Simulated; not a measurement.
# Bands of ThSO along high-symmetry lines

ThSO (space group P4/nmm, No. 129), with a = 3.963 Å and c = 6.746 Å. The plot shows bands calculated with the PBEsol functional (a plane-wave cutoff of 420 eV and 8 × 8 × 4 k-points). Dots are the computed points. Zero is the top of the valence band.

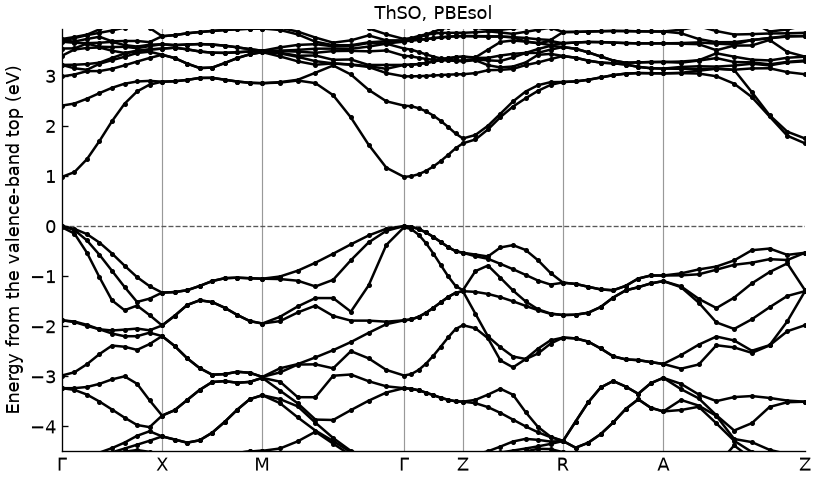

Both band edges lie at Γ on this path. The gap is 0.98 eV and direct on this path, to within 0.01 eV. PBEsol as a rule gives too small a gap, so the measured one is probably larger. The run leaves out spin–orbit coupling, which for Th splits and shifts bands noticeably.

```
point  highest filled (eV)  lowest empty (eV)  difference (eV)
    Γ                 0.00               0.98             0.98
    X                −1.33               2.88             4.21
    M                −1.05               2.85             3.90
    Z                −0.53               1.65             2.19
    R                −1.13               2.88             4.01
    A                −0.99               3.05             4.04
```

Run time: 6.2 s on 4 threads of Arm Neoverse V2, shared host (SCF, dense-mesh levels and bands, from a saved state, PBEsol, ThSO, 6 atoms, k-mesh 8×8×4, cutoff 420 eV, dense mesh 10×10×6). The earlier runs whose files it reads are not counted.
